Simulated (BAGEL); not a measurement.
**AsH3 (arsine) at HF/cc-pVTZ (density fitting with qzvpp-jkfit)**

Aim: the vertical singlet–triplet gap of AsH3 (arsine) at HF/cc-pVTZ (density fitting with qzvpp-jkfit), from 2 runs. 

The calculation is run with BAGEL 1.2.2.

8 further runs of the same task are left out: 1 that didn't finish, 7 set aside as unsound or not needed. Runs told in other sessions of the task aren't counted.

**Experimental background.**

NIST CCCBDB quotes, for the gas: dipole moment 0.2 D.

How close the calculation comes is told below.

## 1. Starting point

AsH3 has 4 atoms, charge 0, and is taken as a singlet. SMILES: `[AsH3]`. Geometry: relaxed at PBE0-D4/def2-TZVP.

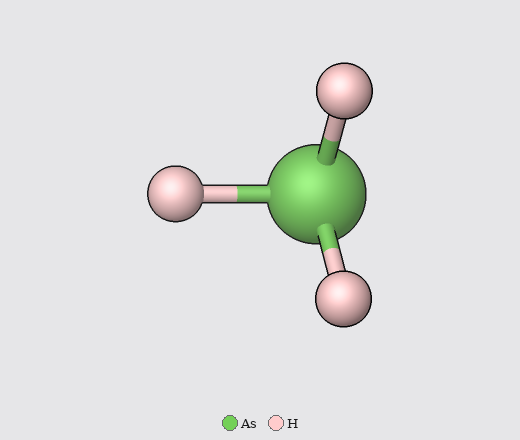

Viewed from a chosen angle; arsenic green, hydrogen pink.

## 2. The energy at HF/cc-pVTZ (density fitting with qzvpp-jkfit)

calc.json reads:

```json
{ "bagel": [

{
  "title": "molecule",
  "basis": "cc-pvtz.json",
  "df_basis": "qzvpp-jkfit",
  "angstrom": true,
  "geometry": [
    { "atom": "As", "xyz": [      -0.215800,       0.487600,      -0.346000 ] },
    { "atom": "H", "xyz": [       0.349900,       0.630300,       1.059400 ] },
    { "atom": "H", "xyz": [      -1.068000,      -0.705500,       0.061100 ] },
    { "atom": "H", "xyz": [       0.933900,      -0.412500,      -0.774500 ] }
  ]
},

{
  "title": "hf"
},

{
  "title": "print",
  "file": "orbitals.molden",
  "orbitals": true
}

]}
```

The basis set cc-pVTZ is read from a file made from the Basis Set Exchange's data (not shown).

On the command line:

```
$ BAGEL_NUM_THREADS=1 BAGEL calc.json > calc.out
```

What it wrote:

```text
* using 1 threads per process

  ===============================================================
  ===============================================================

  *** Geometry ***

  { "atom" : "As", "xyz" : [     -0.407803,      0.921430,     -0.653845 ] },
  { "atom" : "H", "xyz" : [      0.661215,      1.191094,      2.001976 ] },
  { "atom" : "H", "xyz" : [     -2.018228,     -1.333202,      0.115462 ] },
  { "atom" : "H", "xyz" : [      1.764815,     -0.779512,     -1.463593 ] },

  Number of auxiliary basis functions:      320

  Since a DF basis is specified, we compute 2- and 3-index integrals:
    o Being stored without compression. Storage requirement is 0.018 GB

  Number of basis functions:       85
  Number of electrons      :       36

    * METHOD: MOLECULE                             0.27

  *** RHF ***

  === Nuclear Repulsion ===
    35.1531779366

      * DIIS with orbital gradients will be used.

  === RHF iteration (cc-pvtz.json) ===
      0      -2235.94336239          0.00790879           0.06
      1      -2235.96958395          0.00267403           0.06
      2      -2235.97310115          0.00069566           0.06
      3      -2235.97333444          0.00018455           0.06
      4      -2235.97335225          0.00003096           0.06
      5      -2235.97335282          0.00000336           0.06
      6      -2235.97335282          0.00000085           0.06
      7      -2235.97335282          0.00000013           0.09
      8      -2235.97335282          0.00000004           0.06
      9      -2235.97335282          0.00000001           0.06
     10      -2235.97335282          0.00000000           0.06
    * SCF iteration converged.

    * Permanent dipole moment:
           (   -0.046612,     0.105377,    -0.074769) a.u.

    * METHOD: HF                                   1.03

    * METHOD: PRINT                                0.03

  ===============================================================
```

It took 1.7 s on 1 thread of Intel Xeon Platinum 8259CL at 2.50GHz (Skylake/Cascade Lake), shared host; peak memory 0.092 GiB.

## 3. The triplet, same level

calc.json reads:

```json
{ "bagel" : [

{
  "title" : "molecule",
  "basis" : "cc-pvtz.json",
  "df_basis" : "qzvpp-jkfit",
  "angstrom" : true,
  "geometry" : [
    { "atom" : "As", "xyz" : [      -0.215800,       0.487600,      -0.346000 ] },
    { "atom" : "H", "xyz" : [       0.349900,       0.630300,       1.059400 ] },
    { "atom" : "H", "xyz" : [      -1.068000,      -0.705500,       0.061100 ] },
    { "atom" : "H", "xyz" : [       0.933900,      -0.412500,      -0.774500 ] }
  ]
},

{
  "title" : "uhf",
  "nopen" : 2
},

{
  "title" : "print",
  "file" : "orbitals.molden",
  "orbitals" : true
}

]}
```

The basis set cc-pVTZ is read from a file made from the Basis Set Exchange's data (not shown).

On the command line:

```
$ BAGEL_NUM_THREADS=1 BAGEL calc.json > calc.out
```

What it wrote:

```text
* using 1 threads per process

  ===============================================================
  ===============================================================

  *** Geometry ***

  { "atom" : "As", "xyz" : [     -0.407803,      0.921430,     -0.653845 ] },
  { "atom" : "H", "xyz" : [      0.661215,      1.191094,      2.001976 ] },
  { "atom" : "H", "xyz" : [     -2.018228,     -1.333202,      0.115462 ] },
  { "atom" : "H", "xyz" : [      1.764815,     -0.779512,     -1.463593 ] },

  Number of auxiliary basis functions:      320

  Since a DF basis is specified, we compute 2- and 3-index integrals:
    o Being stored without compression. Storage requirement is 0.018 GB

  Number of basis functions:       85
  Number of electrons      :       36

    * METHOD: MOLECULE                             0.24

  *** Open-shell HF ***

  === Nuclear Repulsion ===
    35.1531779366

      * DIIS with orbital gradients will be used.

  === UHF iteration (cc-pvtz.json) ===
      0      -2235.66910411          0.01726805           0.12
      1      -2235.70706159          0.00603435           0.13
      2      -2235.71188923          0.00201295           0.10
      3      -2235.71278236          0.00094663           0.09
      4      -2235.71301456          0.00021797           0.09
      5      -2235.71303904          0.00010426           0.09
      6      -2235.71305812          0.00004276           0.09
      7      -2235.71306399          0.00004100           0.09
      8      -2235.71306455          0.00004007           0.09
      9      -2235.71306185          0.00003537           0.09
     10      -2235.71306122          0.00002015           0.09
     11      -2235.71306125          0.00000822           0.09
     12      -2235.71306140          0.00000475           0.09
     13      -2235.71306146          0.00000271           0.09
     14      -2235.71306149          0.00000103           0.09
     15      -2235.71306150          0.00000107           0.10
     16      -2235.71306149          0.00000103           0.09
     17      -2235.71306149          0.00000061           0.08
     18      -2235.71306149          0.00000061           0.08
     19      -2235.71306149          0.00000051           0.08
     20      -2235.71306149          0.00000018           0.08
     21      -2235.71306149          0.00000012           0.08
     22      -2235.71306149          0.00000011           0.08
     23      -2235.71306149          0.00000011           0.08
     24      -2235.71306149          0.00000011           0.08
     25      -2235.71306149          0.00000008           0.08
     26      -2235.71306149          0.00000009           0.08
     27      -2235.71306149          0.00000007           0.08
     28      -2235.71306149          0.00000005           0.08
     29      -2235.71306149          0.00000005           0.08
     30      -2235.71306149          0.00000006           0.08
     31      -2235.71306149          0.00000004           0.08
     32      -2235.71306149          0.00000003           0.08
     33      -2235.71306149          0.00000003           0.08
     34      -2235.71306149          0.00000004           0.08
     35      -2235.71306149          0.00000003           0.08
     36      -2235.71306149          0.00000002           0.08
     37      -2235.71306149          0.00000002           0.08
     38      -2235.71306149          0.00000002           0.09
     39      -2235.71306149          0.00000002           0.08
     40      -2235.71306149          0.00000002           0.08
     41      -2235.71306149          0.00000002           0.09
     42      -2235.71306149          0.00000001           0.08
     43      -2235.71306149          0.00000001           0.08
    * SCF iteration converged.

    * S^2 (UHF) is 2.0127

    * Permanent dipole moment:
           (    0.171509,    -0.387568,     0.275021) a.u.

    * METHOD: UHF                                  4.16

    * METHOD: PRINT                                0.02

  ===============================================================
```

Wall time 4.8 s (1 thread of Intel Xeon Platinum 8259CL at 2.50GHz (Skylake/Cascade Lake), shared host); peak memory 0.14 GiB.

## 4. Results

Level: HF/cc-pVTZ (density fitting with qzvpp-jkfit).

| quantity | value |
| --- | --- |
| singlet: total energy | -2235.97335 Eh |
| singlet: dipole moment | 0.35 D |
| singlet: HOMO energy | -10.38 eV |
| singlet: LUMO energy | 3.57 eV |
| singlet: HOMO–LUMO gap | 13.96 eV |
| triplet: total energy | -2235.71306 Eh |
| triplet: dipole moment | 1.28 D |
| triplet: ⟨S²⟩ | 2.013 |
| vertical energy of the triplet above the singlet | 7.083 eV |

At this shape the triplet lies 7.08 eV (683 kJ/mol) above the singlet. At HF/cc-pVTZ: The measured dipole moment is 0.20 D (NIST CCCBDB); the computed value is 0.15 D (75 %) too high.
